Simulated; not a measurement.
# CH4N2S: single points with varied inputs, part 2 of 2

Gaussian basis; the settings change from run to run.

## Step 6: BLYP/STO-3G

Options: coordinates scaled by 0.96, D4 dispersion.

Contents of in.yaml:

```yaml
crystal:
  periodic: [false, false, false]
  atoms:
    - {symbol: N, position_ang: [-0.818831, 1.213785, -0.399155]}
    - {symbol: C, position_ang: [-0.209626, 0.195385, -0.141480]}
    - {symbol: N, position_ang: [0.891099, 0.209368, 0.579515]}
    - {symbol: S, position_ang: [-0.701283, -1.360145, -0.670713]}
    - {symbol: H, position_ang: [-1.671901, 1.034015, -0.831660]}
    - {symbol: H, position_ang: [1.214396, 1.105382, 0.758110]}
    - {symbol: H, position_ang: [1.575916, -0.428569, 0.341560]}
    - {symbol: H, position_ang: [-0.191353, -2.024036, 0.310161]}
basis:
  gaussian: {orbitals: STO-3G}
hamiltonian: {xc: {name: BLYP}, dispersion: d4}
output: {forces: true}
```

The run is started by

```
dft run in.yaml --threads 4 --pin off --events-out ev --progress --plain --max-ram 10444MiB
```

The log of the run:

```text
Functional definition: BLYP
  name "BLYP"
  cite "Becke, Phys. Rev. A 38, 3098 (1988) doi:10.1103/PhysRevA.38.3098"
  cite "Lee, Yang & Parr, Phys. Rev. B 37, 785 (1988) doi:10.1103/PhysRevB.37.785"
  parameter beta = 0.0042
  parameter a = 0.04918
  parameter b = 0.132
  parameter c = 0.2533
  parameter d = 0.349
  exchange = b88_x(beta = beta)
  correlation = lyp_c(a = a, b = b, c = c, d = d)
364 factors; integrals over basis functions are off by at most 3.1e-5 eV
mean field evaluation 1: about -14735.9404 eV, gradient 3.0e1 eV
mean field evaluation 2: about -14719.0600 eV, gradient 8.6e1 eV
mean field evaluation 4: about -14738.6975 eV, gradient 5.1e0 eV
mean field evaluation 8: about -14738.7197 eV, gradient 4.0e-2 eV
mean field -14738.71971120 eV, -541.6379591234 hartree, gradient 4.7e-5 eV, S^2 0.000000; 0 other end points of the search recorded, 0 dependent functions left out
the calculation of the forces begins
reference -14738.71993583 eV, -541.6379673787 hartree; 20, 20 occupied and 8, 8 virtual orbitals, 364 factors
Total energy: -14739.08543225 eV, -541.6513991243 hartree
Atom 0 at    -0.818831     1.213785    -0.399155 Å, force    -0.485366     9.930469     0.266610 eV/Å
Atom 1 at    -0.209626     0.195385    -0.141480 Å, force    -0.523057    -5.459120    -0.855848 eV/Å
Atom 2 at     0.891099     0.209368     0.579515 Å, force     1.329743    -0.776186     4.021063 eV/Å
Atom 3 at    -0.701283    -1.360145    -0.670713 Å, force    -2.421080    -2.358376    -3.538431 eV/Å
Atom 4 at    -1.671901     1.034015    -0.831660 Å, force    -4.556065    -0.849277    -2.369201 eV/Å
Atom 5 at     1.214396     1.105382     0.758110 Å, force     1.730126     4.228445     1.096170 eV/Å
Atom 6 at     1.575916    -0.428569     0.341560 Å, force     3.618560    -3.139054    -0.933455 eV/Å
Atom 7 at    -0.191353    -2.024036     0.310161 Å, force     1.307139    -1.576900     2.313092 eV/Å
Dipole moment:     0.328358    -0.358073     0.032707 e Å
```

Run time: 0.2 s. Hardware: 4 threads of Intel Xeon 6975P-C, shared host.

Largest force 9.946 eV/Å, dipole 2.34 D.

## Step 7: PBE/ANO-RCC-VTZP

Set apart from the defaults: D3(BJ) dispersion.

Contents of in.yaml:

```yaml
crystal:
  periodic: [false, false, false]
  atoms:
    - {symbol: N, position_ang: [-0.852949, 1.264359, -0.415787]}
    - {symbol: C, position_ang: [-0.218361, 0.203526, -0.147375]}
    - {symbol: N, position_ang: [0.928228, 0.218091, 0.603662]}
    - {symbol: S, position_ang: [-0.730503, -1.416818, -0.698660]}
    - {symbol: H, position_ang: [-1.741563, 1.077099, -0.866312]}
    - {symbol: H, position_ang: [1.264996, 1.151439, 0.789698]}
    - {symbol: H, position_ang: [1.641580, -0.446426, 0.355791]}
    - {symbol: H, position_ang: [-0.199327, -2.108371, 0.323084]}
basis:
  gaussian: {orbitals: ANO-RCC-VTZP}
hamiltonian: {xc: {name: PBE}, dispersion: d3bj}
```

The command is unchanged.

The log of the run:

```text
Functional definition: PBE
  name "PBE"
  cite "Perdew, Burke & Ernzerhof, Phys. Rev. Lett. 77, 3865 (1996) doi:10.1103/PhysRevLett.77.3865"
  parent pbe
  parameter kappa = 0.804
  parameter beta = 0.06672455060314922
  exchange = pbe_x(kappa = kappa, mu = beta*pi^2/3)
  correlation = pbe_c(beta = beta)
1245 factors; their error is unknown
mean field evaluation 1: about -14928.0574 eV, gradient 8.4e1 eV
mean field evaluation 2: about -14778.2126 eV, gradient 2.0e2 eV
mean field evaluation 4: about -14940.6665 eV, gradient 2.7e1 eV
mean field evaluation 8: about -14942.2136 eV, gradient 5.4e-1 eV
mean field evaluation 16: about -14942.1616 eV, gradient 7.0e-4 eV
mean field -14942.16163066 eV, -549.1143117658 hartree, gradient 5.5e-5 eV, S^2 0.000000; 0 other end points of the search recorded, 0 dependent functions left out
reference -14942.16169592 eV, -549.1143141641 hartree; 20, 20 occupied and 160, 160 virtual orbitals, 1245 factors
Total energy: -14942.32852033 eV, -549.1204448481 hartree
Relativity: scalar
```

Wall time 1.2 s (4 threads of Intel Xeon 6975P-C, shared host).

## Step 8: SVWN5/pcseg-2

This run has a grid of angular degree 11.

in.yaml, as its differences from that of step 7:

```diff
@@ -12,3 +12,3 @@
 basis:
-  gaussian: {orbitals: ANO-RCC-VTZP}
-hamiltonian: {xc: {name: PBE}, dispersion: d3bj}
+  gaussian: {orbitals: pcseg-2, final_grid: {core_spheres: 5, valence_spheres: 4, degree: 11}}
+hamiltonian: {xc: {name: SVWN5}}
```

Launched as before.

The log of the run:

```text
Functional definition: SVWN5
  name "SVWN5"
  cite "Dirac, Proc. Camb. Phil. Soc. 26, 376 (1930) doi:10.1017/S0305004100016108"
  cite "Slater, Phys. Rev. 81, 385 (1951) doi:10.1103/PhysRev.81.385"
  cite "Vosko, Wilk & Nusair, Can. J. Phys. 58, 1200 (1980) doi:10.1139/p80-159"
  exchange = slater_x
  correlation = vwn5_c
922 factors; their error is unknown
mean field evaluation 1: about -14832.0795 eV, gradient 9.0e1 eV
mean field evaluation 2: about -14676.1537 eV, gradient 2.1e2 eV
mean field evaluation 4: about -14846.0585 eV, gradient 3.5e1 eV
mean field evaluation 8: about -14848.7065 eV, gradient 7.3e-1 eV
mean field evaluation 16: about -14848.6411 eV, gradient 6.6e-4 eV
mean field -14848.64107543 eV, -545.6774947517 hartree, gradient 3.5e-5 eV, S^2 0.000000; 0 other end points of the search recorded, 0 dependent functions left out
reference -14848.64110943 eV, -545.6774960012 hartree; 20, 20 occupied and 160, 160 virtual orbitals, 922 factors
Total energy: -14848.64110943 eV, -545.6774960012 hartree
```

Run time: 0.3 s. Hardware: 4 threads of Intel Xeon 6975P-C, shared host.

## Step 9: revPBE0/6-31G

in.yaml, as its differences from that of step 8:

```diff
@@ -12,3 +12,4 @@
 basis:
-  gaussian: {orbitals: pcseg-2, final_grid: {core_spheres: 5, valence_spheres: 4, degree: 11}}
-hamiltonian: {xc: {name: SVWN5}}
+  gaussian: {orbitals: 6-31G}
+hamiltonian: {xc: {name: revPBE0}}
+output: {forces: true}
```

The command is unchanged.

The log of the run:

```text
Functional definition: revPBE0
  name "revPBE0"
  cite "Zhang & Yang, Phys. Rev. Lett. 80, 890 (1998) doi:10.1103/PhysRevLett.80.890"
  cite "Adamo & Barone, J. Chem. Phys. 110, 6158 (1999) doi:10.1063/1.478522"
  cite "Perdew, Burke & Ernzerhof, Phys. Rev. Lett. 77, 3865 (1996) doi:10.1103/PhysRevLett.77.3865"
  parameter a = 0.25
  parameter kappa = 1.245
  parameter beta = 0.06672455060314922
  exchange = (1 - a)*pbe_x(kappa = kappa, mu = beta*pi^2/3) + a*exact_x
  correlation = pbe_c(beta = beta)
659 factors; integrals over basis functions are off by at most 2.6e-4 eV
mean field evaluation 1: about -14904.1819 eV, gradient 5.5e1 eV
mean field evaluation 2: about -14893.6593 eV, gradient 8.4e1 eV
mean field evaluation 4: about -14910.3859 eV, gradient 5.3e0 eV
mean field evaluation 8: about -14910.6457 eV, gradient 2.2e-1 eV
mean field evaluation 16: about -14910.6458 eV, gradient 1.8e-5 eV
mean field -14910.64583971 eV, -547.9561278107 hartree, gradient 1.8e-5 eV, S^2 0.000000; 0 other end points of the search recorded, 0 dependent functions left out
the calculation of the forces begins
reference -14910.64586346 eV, -547.9561286834 hartree; 20, 20 occupied and 28, 28 virtual orbitals, 659 factors
Total energy: -14910.64586346 eV, -547.9561286834 hartree
Atom 0 at    -0.852949     1.264359    -0.415787 Å, force    -0.515383     0.856444    -0.173187 eV/Å
Atom 1 at    -0.218361     0.203526    -0.147375 Å, force     0.573306     0.424891     0.562404 eV/Å
Atom 2 at     0.928228     0.218091     0.603662 Å, force     0.585614     0.148187    -0.283448 eV/Å
Atom 3 at    -0.730503    -1.416818    -0.698660 Å, force    -0.673019    -1.151608    -0.999174 eV/Å
Atom 4 at    -1.741563     1.077099    -0.866312 Å, force    -0.350811     0.275990    -0.178648 eV/Å
Atom 5 at     1.264996     1.151439     0.789698 Å, force    -0.005766     0.069767     0.295072 eV/Å
Atom 6 at     1.641580    -0.446426     0.355791 Å, force     0.166892    -0.142432     0.196558 eV/Å
Atom 7 at    -0.199327    -2.108371     0.323084 Å, force     0.219166    -0.481240     0.580423 eV/Å
Dipole moment:     0.405565    -0.302141     0.116776 e Å
```

It took 0.35 s on 4 threads of Intel Xeon 6975P-C, shared host.

Largest force 1.667 eV/Å, dipole 2.49 D.

## Step 10: LC-wPBE/def2-TZVP

Set apart from the defaults: the search for lower states set to full.

in.yaml, as its differences from that of step 9:

```diff
@@ -12,4 +12,4 @@
 basis:
-  gaussian: {orbitals: 6-31G}
-hamiltonian: {xc: {name: revPBE0}}
-output: {forces: true}
+  gaussian: {orbitals: def2-TZVP}
+hamiltonian: {xc: {name: LC-wPBE}}
+scf: {lower_state_search: full}
```

The command is unchanged.

The log of the run:

```text
Functional definition: LC-wPBE
  name "LC-wPBE"
  cite "Vydrov & Scuseria, J. Chem. Phys. 125, 234109 (2006) doi:10.1063/1.2409292"
  cite "Heyd & Scuseria, J. Chem. Phys. 120, 7274 (2004) doi:10.1063/1.1668634"
  cite "Ernzerhof & Perdew, J. Chem. Phys. 109, 3313 (1998) doi:10.1063/1.476928"
  cite "Perdew, Burke & Ernzerhof, Phys. Rev. Lett. 77, 3865 (1996) doi:10.1103/PhysRevLett.77.3865"
  parent pbe
  parameter omega = 0.4/bohr
  exchange = pbe_x_sr(omega) + exact_x_lr(omega)
  correlation = pbe_c
927 factors; their error is unknown
288 factors; integrals over basis functions are off by at most 1.5e-5 eV
mean field evaluation 1: about -14907.4338 eV, gradient 5.7e1 eV
mean field evaluation 2: about -14907.7025 eV, gradient 5.6e1 eV
mean field evaluation 4: about -14913.5929 eV, gradient 3.3e0 eV
mean field evaluation 8: about -14913.6164 eV, gradient 8.1e-2 eV
mean field evaluation 16: about -14913.5959 eV, gradient 8.1e-5 eV
mean field -14913.59586465 eV, -548.0645392274 hartree, gradient 3.4e-5 eV, S^2 0.000000; 0 other end points of the search recorded, 0 dependent functions left out
reference -14913.59586465 eV, -548.0645392276 hartree; 20, 20 occupied and 134, 134 virtual orbitals, 927 factors
Total energy: -14913.59586465 eV, -548.0645392276 hartree
```

Run time: 0.65 s. Hardware: 4 threads of Intel Xeon 6975P-C, shared host.

## Step 11: All runs side by side

```
               level  charge  multiplicity  geometry  functions  energy (eV)    time
    RPBE/aug-cc-pVTZ       0             1   relaxed        280   -14919.649   1.1 s
   r2SCAN0/def2-SVPD       0             1    shaken        119   -14905.165   2.4 s
r2SCAN50/aug-cc-pVDZ       0             1    scaled        132   -14911.993   1.6 s
r2SCAN50/aug-cc-pVDZ       0             1   relaxed        132   -14941.823     1 s
         BLYP/STO-3G       0             1    scaled         28   -14739.085   0.2 s
    PBE/ANO-RCC-VTZP       0             1   relaxed        180   -14942.329   1.2 s
       SVWN5/pcseg-2       0             1   relaxed        180   -14848.641   0.3 s
       revPBE0/6-31G       0             1   relaxed         48   -14910.646  0.35 s
   LC-wPBE/def2-TZVP       0             1   relaxed        154   -14913.596  0.65 s
```

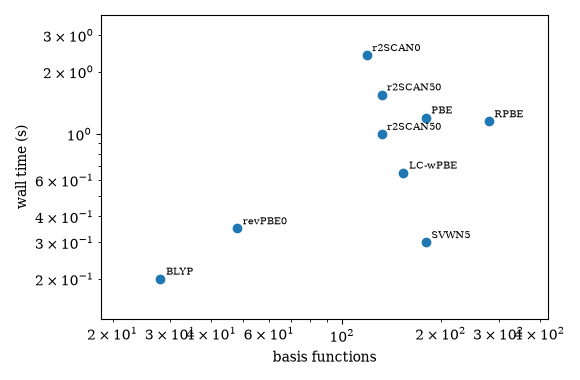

Wall time against the number of basis functions (shared host).

## Step 12: Results

What follows sums up all 2 parts.

| quantity | value |
| --- | --- |
| runs | 9 |
| quickest | BLYP/STO-3G, 0.2 s |
| slowest | r2SCAN0/def2-SVPD, 2.4 s |
| spread of total energies, same state and geometry | 93.7 eV |
| dipole, same state and geometry | 2.25 to 2.49 D |

**Reading.** r2SCAN0/def2-SVPD took 12 times as long as BLYP/STO-3G. The jobs differ in tasks and options as well as level. The totals spread over 94 eV; they can't be compared across methods or bases. Some of these runs are scalar-relativistic and others not, which shifts the totals of all-electron atoms past neon by eV; core potentials, where a basis has them, take the core out of the total altogether. At the PBE0-D4/def2-TZVP geometry and in the same state, runs without warnings or point charges leave forces up to 1.67 eV/Å (revPBE0/6-31G), against 9.9 eV/Å where the atoms were moved. At that geometry and state the dipole changes by 11 % between the lowest and highest value.
